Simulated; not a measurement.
# Mn₂SnS₄: which moments are parallel?

Mn₂SnS₄, orthorhombic, space group Cmmm (No. 65). Collinear spins, LDA+U. Red arrows stand for moments up, blue ones for moments down; the arrows' direction in space is only a way to draw them. Other atoms are drawn small. Thin lines mark a cell that repeats in the calculation.

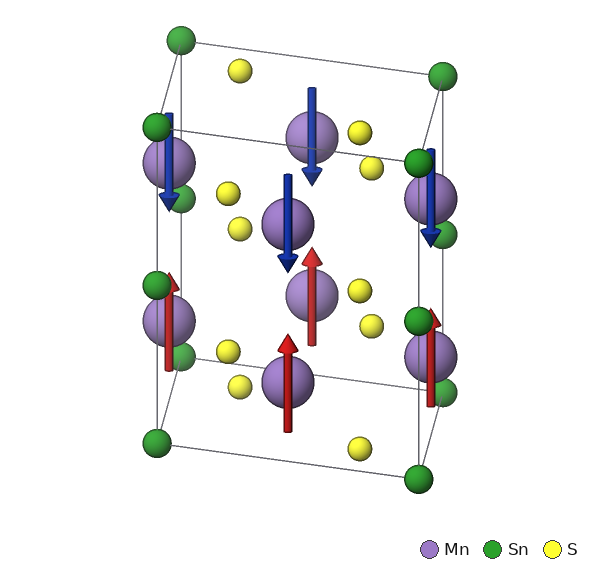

The Mn atoms carry 4.44 μB each, as the program attributes them to the atoms. Counted once each, as many moments point up as down, so the order is antiferromagnetic; the picture shows some atoms more than once. Seen from any one Mn atom, of the 4 Mn at 3.68 Å, 2 are parallel and 2 antiparallel; of the 6 Mn at 5.20 Å, 2 are parallel and 4 antiparallel; of the 8 Mn at 6.37 Å, 4 are parallel and 4 antiparallel. One run doesn't tell whether another order has a lower energy.

Measured cost: 25 s on 4 threads of Arm Neoverse V1, shared host (SCF, LDA+U, spin-polarised, Mn2SnS4, 14 atoms, k-mesh 6×6×4, cutoff 420 eV).
